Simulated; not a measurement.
# CdSe: energies, forces and stress near the listed structure

How do energy, forces, pressure and gap of CdSe change under moves of single atoms, random distortions, further strains and shifts, distortions that keep the symmetry? Each case is one self-consistent run.

Program: an electronic-structure code. Level of theory: DFT PBEsol, scalar-relativistic, plane waves, PAW. These are calculated values, not measurements.

**1. The structure to begin with**

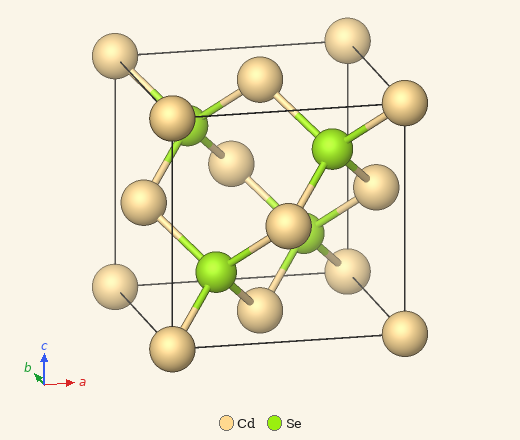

The starting structure, seen slightly off an axis (cadmium orange, selenium green). Atoms on the faces are drawn again on the opposite ones. The cell drawn here is the conventional one.

Structure file:

```
Cd Se
1.0
     0.00000    3.07027    3.07027
     3.07027    0.00000    3.07027
     3.07027    3.07027    0.00000
Cd Se
1 1
Direct
  0.00000 0.00000 0.00000
  0.75000 0.75000 0.75000
```

The structure comes from the Materials Project (structure only).

**2. A distortion of lower symmetry**

The change: strain xx, yy, zz, yz, xz, xy = -6.1, -6.1, +2.9, +0.0, +0.0, +0.0 %.

input.yaml

```yaml
crystal:
  lattice:
    - [0.0, 2.8835373043, 3.1598617122]
    - [2.8835373043, 0.0, 3.1598617122]
    - [2.8835373043, 2.8835373043, 0.0]
  atoms:
    - { symbol: Cd, position: [0.0, 0.0, 0.0] }
    - { symbol: Se, position: [0.75, 0.75, 0.75] }
basis:
  ecutwfc: 420
kpoints:
  mp_grid: { grid: [10, 10, 10] }
hamiltonian:
  xc: pbesol
scf:
  occupations: { method: gaussian, width: 0.05 }
output:
  forces: true
  stress: true
  eigenvalues: true
```

The run is started by

```sh
dft run input.yaml --threads 1 --pin off --max-ram 1331MiB --backend cpu --events-out ev --progress --plain --runs-dir out
```

Output:

```text
Warning: RAYON_NUM_THREADS=1 ignored (pool sized by the plan → 1); use --threads N
Engine: dft, x86_64-unknown-linux-gnu
Pseudopotentials: kind: paw
Pseudopotential: Cd, paw, valence charge 20, recommended cutoff 420 eV (normal), Cd.paw
Pseudopotential: Se, paw, valence charge 16, recommended cutoff 420 eV (normal), Se.paw
Functional definition: PBEsol
  exchange = pbesol_x
  correlation = pbesol_c
Crystal: 2 atoms, lattice volume = 52.547 Å³
Basis set: ecut = 420 eV, 1007 PW (Γ), exchange–correlation on 60×60×60 points (8 copies of the dense FFT grid, shifted against one another)
Bands: 22, of which v1, the nominal top of the filled ones, is band 18 counted from 1 (17 counted from 0)
Symmetry: 8 space group operations
Space group: I-4m2 (ITA 119), of the structure as read, at distance tolerance 3.7e-5 Å
k-points: 102 of 1000 (time reversal used)
Non-local potential: Cd, projectors of the file, l = 0: 3, l = 1: 2, l = 2: 2, l = 3: 1
Non-local potential: Se, projectors of the file, l = 0: 2, l = 1: 2, l = 2: 3, l = 3: 1
PAW form: soft (Blöchl's): semilocal exchange-correlation on the pseudo side does not see the compensation charge
PAW frozen core: Cd, regenerated for the run's functional, and the local potential with it (the file was generated under x = pbe(κ = 0.804, μ = 0.2195149727645171), c = pbe(β = 0.06672455060314922))
PAW frozen core: Se, regenerated for the run's functional, and the local potential with it (the file was generated under x = pbe(κ = 0.804, μ = 0.2195149727645171), c = pbe(β = 0.06672455060314922))
PAW one-centre angular grid: Cd, 590 points (default); XC on 64 Gauss nodes
PAW one-centre angular grid: Se, 590 points (default); XC on 64 Gauss nodes
Initial density: superposition of atomic densities (neutral atoms: chi_scale 0, normalization atom), corrected by the library's trained network
Initial wavefunctions: pseudopotential atomic-orbital guess
Functional: x = pbesol(κ = 0.804, μ = 0.12345679012345678), c = pbesol(β = 0.046)
SCF iter   1: F=—  HF=-13609.353810 eV  |F-HF|=—  |Δ(HF+E_count)|=         —  Δρ=4.43e-3  dr2=1.20e-2  ethr=1.77e-3  ⟨swp⟩=5.9  Hψ=9700  notcnv=0
preconditioner: auto → none  [insulator: Δε(μ)=0.434 eV  Ē_g=12.304 eV  σ=0.050 eV  W_gap=1.00  n_scr=14 (ndim 8)  ℏωp=21.7 eV  f_vac=0.183  D(μ)=0.00/eV (n_scr^D=0)  ε∞_Penn≈4.1]
SCF iter   2: F=—  HF=-13609.350604 eV  |F-HF|=—  |Δ(HF+E_count)|=   3.21e-3  Δρ=1.12e-3  dr2=3.00e-4  ethr=3.32e-5  ⟨swp⟩=2.0  Hψ=4395  notcnv=0
SCF iter   3: F=—  HF=-13609.350596 eV  |F-HF|=—  |Δ(HF+E_count)|=   7.33e-6  Δρ=5.04e-4  dr2=7.36e-5  ethr=8.34e-7  ⟨swp⟩=2.0  Hψ=3845  notcnv=0
SCF iter   4: F=—  HF=-13609.350612 eV  |F-HF|=—  |Δ(HF+E_count)|=   1.53e-5  Δρ=2.02e-4  dr2=1.90e-5  ethr=2.04e-7  ⟨swp⟩=2.1  Hψ=2833  notcnv=0
SCF iter   5: F=—  HF=-13609.350614 eV  |F-HF|=—  |Δ(HF+E_count)|=   2.81e-6  Δρ=3.95e-5  dr2=5.88e-7  ethr=5.28e-8  ⟨swp⟩=2.0  Hψ=3139  notcnv=0
SCF iter   6: F=-13609.350614 eV  HF=-13609.350614 eV  |F-HF|=1.45e-8  |Δ(HF+E_count)|=   2.60e-8  Δρ=8.05e-6  dr2=2.98e-8  ethr=2.78e-10  ⟨swp⟩=5.0  Hψ=9772  notcnv=0
SCF 1 converged in 6 iterations: F = -13609.350614 eV  dr2 = 2.98e-8
SCF converged after 6 iterations
Free energy (F): -13609.350614 eV
Harris-Foulkes:  -13609.350614 eV  (|F-HF|=1.45e-8)
Internal energy: -13609.350614 eV  (E = F + TS)
E sigma→0 (E₀):  -13609.350614 eV
Fermi energy:    8.713760 eV
--- Per-component energies (eV) ---
  E_band       = -864.524223
  E_kinetic    = 625.157320
  E_local      = -6207.441837  (includes V_loc(G=0)·N_el)
  E_nonlocal   = -556.331631
  E_hartree    = 2957.649725
  E_xc         = -279.454586
  E_vxc        = -320.029885  (∫ρ·V_xc dr)
  E_paw        = -5881.427598  (= ΣΔE_a)
  E_vpaw       = -321.169805  (= ΣTr[D̂ρ^β])
  E_aug_tail   = -0.000580  (compensation charges beyond the density's cutoff)
  E_ewald      = -4268.851836
  E_core_change = 1.350410  (= ΣΔE_core)
  E_smearing   = -0.000000  (= −TS)
  E_closure    = 0.000000  (closes the sum)
  Σ components = -13609.350614   (vs F -13609.350614, Δ=0.00e0)
--- Forces (eV/Å), atoms counted from 1 ---
  atom   1  Cd    -0.00000000     0.00000000     0.00000000
  atom   2  Se     0.00000000    -0.00000000    -0.00000000
  max |Σ_I F_I| component: 6.94e-17 eV/Å
--- Stress (GPa, compression-positive) ---
        4.417350      -0.000000      -0.000000
       -0.000000       4.417350       0.000000
        0.000000       0.000000       2.821404
  P = ⅓ Tr σ = 3.8854 GPa (38.854 kbar)
--- Band table (eV; the first three rows and the last of 102) ---
  k-point 0: bands = ["-93.2988", "-54.4062", "-54.4062", "-54.3869", "-38.5079", "-38.5071", "-38.5071", "-38.4902", "-38.4862", "-4.6515", "0.1738", "0.2237", "0.2237", "0.6367", "0.6766", "8.1072", "8.4748", "8.4748", "8.9491", "14.2690", "14.2775", "14.2775"]
  k-point 1: bands = ["-93.2988", "-54.4063", "-54.4062", "-54.3869", "-38.5079", "-38.5071", "-38.5071", "-38.4902", "-38.4862", "-4.6093", "0.1918", "0.2374", "0.2480", "0.6386", "0.6734", "7.3484", "8.1419", "8.3930", "9.7790", "14.0265", "14.4437", "14.4559"]
  k-point 2: bands = ["-93.2988", "-54.4064", "-54.4062", "-54.3869", "-38.5079", "-38.5072", "-38.5071", "-38.4902", "-38.4862", "-4.4975", "0.2301", "0.2719", "0.3422", "0.6484", "0.6672", "6.0946", "7.8728", "8.1936", "10.4917", "13.9118", "14.7685", "14.8200"]
  k-point 101: bands = ["-93.2988", "-54.4064", "-54.4064", "-54.3873", "-38.5079", "-38.5071", "-38.5071", "-38.4904", "-38.4862", "-4.0994", "0.4404", "0.5253", "0.5253", "0.7257", "0.9549", "3.5691", "6.5450", "6.5450", "11.5037", "12.6289", "17.0147", "18.9728"]
```

Wall time 20 s (1 thread of an x86-64 CPU, shared host); peak memory 0.44 GiB.

**3. A single atom displaced**

The change: atom 1 (Cd) moved by 0.04 Å.

input.yaml

```yaml
crystal:
  lattice:
    - [0.0, 3.0702711986, 3.0702711986]
    - [3.0702711986, 0.0, 3.0702711986]
    - [3.0702711986, 3.0702711986, 0.0]
  atoms:
    - { symbol: Cd, position: [-0.0073283429, 0.0073283429, 0.0073283429] }
    - { symbol: Se, position: [0.75, 0.75, 0.75] }
basis:
  ecutwfc: 420
kpoints:
  mp_grid: { grid: [10, 10, 10] }
hamiltonian:
  xc: pbesol
scf:
  occupations: { method: gaussian, width: 0.05 }
output:
  forces: true
  stress: true
  eigenvalues: true
```

The run is started by

```sh
dft run input.yaml --threads 1 --pin off --max-ram 1331MiB --backend cpu --events-out ev --progress --plain --runs-dir out
```

Output:

```text
Warning: RAYON_NUM_THREADS=1 ignored (pool sized by the plan → 1); use --threads N
[... 7 set-up lines as earlier in the session ...]
Crystal: 2 atoms, lattice volume = 57.884 Å³
Basis set: ecut = 420 eV, 1139 PW (Γ), exchange–correlation on 60×60×60 points (8 copies of the dense FFT grid, shifted against one another)
Bands: 22, of which v1, the nominal top of the filled ones, is band 18 counted from 1 (17 counted from 0)
Symmetry: 4 space group operations
Space group: Imm2 (ITA 44), of the structure as read, at distance tolerance 3.9e-5 Å
k-points: 171 of 1000 (time reversal used)
[... 10 set-up lines as earlier in the session ...]
SCF iter   1: F=—  HF=-13609.401884 eV  |F-HF|=—  |Δ(HF+E_count)|=         —  Δρ=4.37e-3  dr2=1.39e-2  ethr=1.77e-3  ⟨swp⟩=5.9  Hψ=16208  notcnv=0
preconditioner: auto → none  [insulator: Δε(μ)=0.359 eV  Ē_g=11.889 eV  σ=0.050 eV  W_gap=1.00  n_scr=14 (ndim 8)  ℏωp=20.7 eV  f_vac=0.212  D(μ)=0.00/eV (n_scr^D=0)  ε∞_Penn≈4.0]
SCF iter   2: F=—  HF=-13609.398053 eV  |F-HF|=—  |Δ(HF+E_count)|=   3.83e-3  Δρ=1.07e-3  dr2=2.91e-4  ethr=3.87e-5  ⟨swp⟩=2.0  Hψ=7353  notcnv=0
SCF iter   3: F=—  HF=-13609.398081 eV  |F-HF|=—  |Δ(HF+E_count)|=   2.83e-5  Δρ=4.86e-4  dr2=8.02e-5  ethr=8.09e-7  ⟨swp⟩=2.0  Hψ=6156  notcnv=0
SCF iter   4: F=—  HF=-13609.398116 eV  |F-HF|=—  |Δ(HF+E_count)|=   3.52e-5  Δρ=2.03e-4  dr2=1.71e-5  ethr=2.23e-7  ⟨swp⟩=2.0  Hψ=4235  notcnv=0
SCF iter   5: F=—  HF=-13609.398121 eV  |F-HF|=—  |Δ(HF+E_count)|=   5.39e-6  Δρ=4.62e-5  dr2=1.03e-6  ethr=4.75e-8  ⟨swp⟩=2.0  Hψ=6033  notcnv=0
SCF iter   6: F=-13609.398122 eV  HF=-13609.398122 eV  |F-HF|=2.86e-8  |Δ(HF+E_count)|=   2.82e-7  Δρ=7.00e-6  dr2=2.77e-8  ethr=2.78e-10  ⟨swp⟩=5.1  Hψ=16253  notcnv=0
SCF 1 converged in 6 iterations: F = -13609.398122 eV  dr2 = 2.77e-8
SCF converged after 6 iterations
Free energy (F): -13609.398122 eV
Harris-Foulkes:  -13609.398122 eV  (|F-HF|=2.86e-8)
Internal energy: -13609.398122 eV  (E = F + TS)
E sigma→0 (E₀):  -13609.398122 eV
Fermi energy:    7.163722 eV
--- Per-component energies (eV) ---
  E_band       = -906.952230
  E_kinetic    = 622.873229
  E_local      = -6445.835804  (includes V_loc(G=0)·N_el)
  E_nonlocal   = -555.957115
  E_hartree    = 3056.257598
  E_xc         = -278.154452
  E_vxc        = -318.295478  (∫ρ·V_xc dr)
  E_paw        = -5881.982425  (= ΣΔE_a)
  E_vpaw       = -322.247784  (= ΣTr[D̂ρ^β])
  E_aug_tail   = -0.000611  (compensation charges beyond the density's cutoff)
  E_ewald      = -4127.948951
  E_core_change = 1.350410  (= ΣΔE_core)
  E_smearing   = -0.000000  (= −TS)
  E_closure    = -0.000000  (closes the sum)
  Σ components = -13609.398122   (vs F -13609.398122, Δ=0.00e0)
--- Forces (eV/Å), atoms counted from 1 ---
  atom   1  Cd    -0.19156587     0.00000000     0.00000000
  atom   2  Se     0.19156724    -0.00000000     0.00000000
  max |Σ_I F_I| component: 1.37e-6 eV/Å
--- Stress (GPa, compression-positive) ---
       -1.396099       0.000000      -0.000000
       -0.000000      -1.356225      -0.637098
       -0.000000      -0.637098      -1.356225
  P = ⅓ Tr σ = -1.3695 GPa (-13.695 kbar)
--- Band table (eV; the first three rows and the last of 171) ---
  k-point 0: bands = ["-94.5130", "-55.6120", "-55.6117", "-55.6114", "-39.7373", "-39.7365", "-39.7304", "-39.7295", "-39.7273", "-5.5306", "-0.9027", "-0.8774", "-0.8534", "-0.5270", "-0.5262", "6.9079", "6.9380", "6.9616", "7.3657", "12.7836", "12.8036", "12.8329"]
  k-point 1: bands = ["-94.5130", "-55.6120", "-55.6117", "-55.6114", "-39.7373", "-39.7365", "-39.7304", "-39.7295", "-39.7273", "-5.4968", "-0.8834", "-0.8559", "-0.8430", "-0.5278", "-0.5274", "5.9742", "6.8443", "6.8840", "8.1872", "12.6368", "12.9110", "12.9599"]
  k-point 2: bands = ["-94.5130", "-55.6120", "-55.6117", "-55.6114", "-39.7374", "-39.7365", "-39.7304", "-39.7295", "-39.7273", "-5.4076", "-0.8473", "-0.8175", "-0.7668", "-0.5283", "-0.5274", "4.8225", "6.6370", "6.6934", "8.9111", "12.5764", "13.1688", "13.2643"]
  k-point 170: bands = ["-94.5130", "-55.6122", "-55.6118", "-55.6116", "-39.7374", "-39.7365", "-39.7304", "-39.7296", "-39.7273", "-5.0740", "-0.7212", "-0.6985", "-0.5621", "-0.5190", "-0.1000", "3.0550", "4.5881", "5.1923", "11.5271", "12.1391", "13.2186", "14.8373"]
```

It took 31 s on 1 thread of an x86-64 CPU, shared host; peak memory 0.51 GiB.

**4. A distortion that keeps the symmetry**

What differs from the listed cell: strain xx, yy, zz, yz, xz, xy = -1.2, -1.2, -1.2, +0.0, +0.0, +0.0 %.

input.yaml

```yaml
crystal:
  lattice:
    - [0.0, 3.034840269, 3.034840269]
    - [3.034840269, 0.0, 3.034840269]
    - [3.034840269, 3.034840269, 0.0]
  atoms:
    - { symbol: Cd, position: [0.0, 0.0, 0.0] }
    - { symbol: Se, position: [0.75, 0.75, 0.75] }
basis:
  ecutwfc: 420
kpoints:
  mp_grid: { grid: [10, 10, 10] }
hamiltonian:
  xc: pbesol
scf:
  occupations: { method: gaussian, width: 0.05 }
output:
  forces: true
  stress: true
  eigenvalues: true
```

The run is started by

```sh
dft run input.yaml --threads 1 --pin off --max-ram 1331MiB --backend cpu --events-out ev --progress --plain --runs-dir out
```

Output:

```text
Warning: RAYON_NUM_THREADS=1 ignored (pool sized by the plan → 1); use --threads N
[... 7 set-up lines as earlier in the session ...]
Crystal: 2 atoms, lattice volume = 55.903 Å³
Basis set: ecut = 420 eV, 1067 PW (Γ), exchange–correlation on 60×60×60 points (8 copies of the dense FFT grid, shifted against one another)
Bands: 22, of which v1, the nominal top of the filled ones, is band 18 counted from 1 (17 counted from 0)
Symmetry: 24 space group operations
Space group: F-43m (ITA 216), of the structure as read, at distance tolerance 3.8e-5 Å
k-points: 47 of 1000 (time reversal used)
[... 10 set-up lines as earlier in the session ...]
SCF iter   1: F=—  HF=-13609.412999 eV  |F-HF|=—  |Δ(HF+E_count)|=         —  Δρ=4.35e-3  dr2=1.29e-2  ethr=1.77e-3  ⟨swp⟩=5.9  Hψ=4445  notcnv=0
preconditioner: auto → none  [insulator: Δε(μ)=0.450 eV  Ē_g=12.039 eV  σ=0.050 eV  W_gap=1.00  n_scr=14 (ndim 8)  ℏωp=21.1 eV  f_vac=0.200  D(μ)=0.00/eV (n_scr^D=0)  ε∞_Penn≈4.1]
SCF iter   2: F=—  HF=-13609.409485 eV  |F-HF|=—  |Δ(HF+E_count)|=   3.51e-3  Δρ=1.08e-3  dr2=2.81e-4  ethr=3.58e-5  ⟨swp⟩=2.0  Hψ=2021  notcnv=0
SCF iter   3: F=—  HF=-13609.409514 eV  |F-HF|=—  |Δ(HF+E_count)|=   2.89e-5  Δρ=4.88e-4  dr2=7.55e-5  ethr=7.82e-7  ⟨swp⟩=2.0  Hψ=1791  notcnv=0
SCF iter   4: F=—  HF=-13609.409542 eV  |F-HF|=—  |Δ(HF+E_count)|=   2.78e-5  Δρ=2.17e-4  dr2=2.28e-5  ethr=2.10e-7  ⟨swp⟩=2.6  Hψ=1368  notcnv=0
SCF iter   5: F=—  HF=-13609.409546 eV  |F-HF|=—  |Δ(HF+E_count)|=   3.78e-6  Δρ=4.73e-5  dr2=8.91e-7  ethr=6.32e-8  ⟨swp⟩=2.2  Hψ=1265  notcnv=0
SCF iter   6: F=-13609.409546 eV  HF=-13609.409546 eV  |F-HF|=2.08e-8  |Δ(HF+E_count)|=   2.81e-7  Δρ=7.55e-6  dr2=3.12e-8  ethr=2.78e-10  ⟨swp⟩=5.2  Hψ=4523  notcnv=0
SCF 1 converged in 6 iterations: F = -13609.409546 eV  dr2 = 3.12e-8
SCF converged after 6 iterations
Free energy (F): -13609.409546 eV
Harris-Foulkes:  -13609.409546 eV  (|F-HF|=2.08e-8)
Internal energy: -13609.409546 eV  (E = F + TS)
E sigma→0 (E₀):  -13609.409546 eV
Fermi energy:    7.683011 eV
--- Per-component energies (eV) ---
  E_band       = -892.093991
  E_kinetic    = 623.670563
  E_local      = -6364.010717  (includes V_loc(G=0)·N_el)
  E_nonlocal   = -556.092146
  E_hartree    = 3022.561500
  E_xc         = -278.622017
  E_vxc        = -318.920398  (∫ρ·V_xc dr)
  E_paw        = -5881.783578  (= ΣΔE_a)
  E_vpaw       = -321.861091  (= ΣTr[D̂ρ^β])
  E_aug_tail   = -0.000595  (compensation charges beyond the density's cutoff)
  E_ewald      = -4176.482967
  E_core_change = 1.350410  (= ΣΔE_core)
  E_smearing   = -0.000000  (= −TS)
  E_closure    = 0.000000  (closes the sum)
  Σ components = -13609.409546   (vs F -13609.409546, Δ=0.00e0)
--- Forces (eV/Å), atoms counted from 1 ---
  atom   1  Cd    -0.00000000     0.00000000     0.00000000
  atom   2  Se     0.00000000    -0.00000000     0.00000000
  max |Σ_I F_I| component: 1.06e-16 eV/Å
--- Stress (GPa, compression-positive) ---
        0.312896       0.000000      -0.000000
       -0.000000       0.312896       0.000000
       -0.000000       0.000000       0.312896
  P = ⅓ Tr σ = 0.3129 GPa (3.129 kbar)
--- Band table (eV; the first three rows and the last of 47) ---
  k-point 0: bands = ["-94.0817", "-55.1812", "-55.1812", "-55.1812", "-39.3070", "-39.3070", "-39.3070", "-39.3034", "-39.3034", "-5.2249", "-0.4952", "-0.4952", "-0.4952", "-0.1068", "-0.1068", "7.4337", "7.4337", "7.4337", "7.9268", "13.3021", "13.3021", "13.3021"]
  k-point 1: bands = ["-94.0817", "-55.1812", "-55.1812", "-55.1812", "-39.3070", "-39.3070", "-39.3070", "-39.3034", "-39.3034", "-5.1888", "-0.4835", "-0.4835", "-0.4654", "-0.1077", "-0.1077", "6.4791", "7.3490", "7.3490", "8.7451", "13.1246", "13.4403", "13.4403"]
  k-point 2: bands = ["-94.0817", "-55.1813", "-55.1812", "-55.1812", "-39.3070", "-39.3070", "-39.3070", "-39.3034", "-39.3034", "-5.0932", "-0.4548", "-0.4548", "-0.3659", "-0.1073", "-0.1073", "5.2881", "7.1415", "7.1415", "9.4588", "13.0906", "13.7228", "13.7228"]
  k-point 46: bands = ["-94.0817", "-55.1814", "-55.1814", "-55.1813", "-39.3071", "-39.3070", "-39.3070", "-39.3034", "-39.3034", "-4.7172", "-0.3052", "-0.2902", "-0.1575", "-0.0914", "0.3740", "3.3671", "5.1868", "5.1943", "12.1153", "12.2755", "14.3288", "15.0888"]
```

It took 9.9 s on 1 thread of an x86-64 CPU, shared host; peak memory 0.39 GiB.

(Continued in part 2 of 2.)
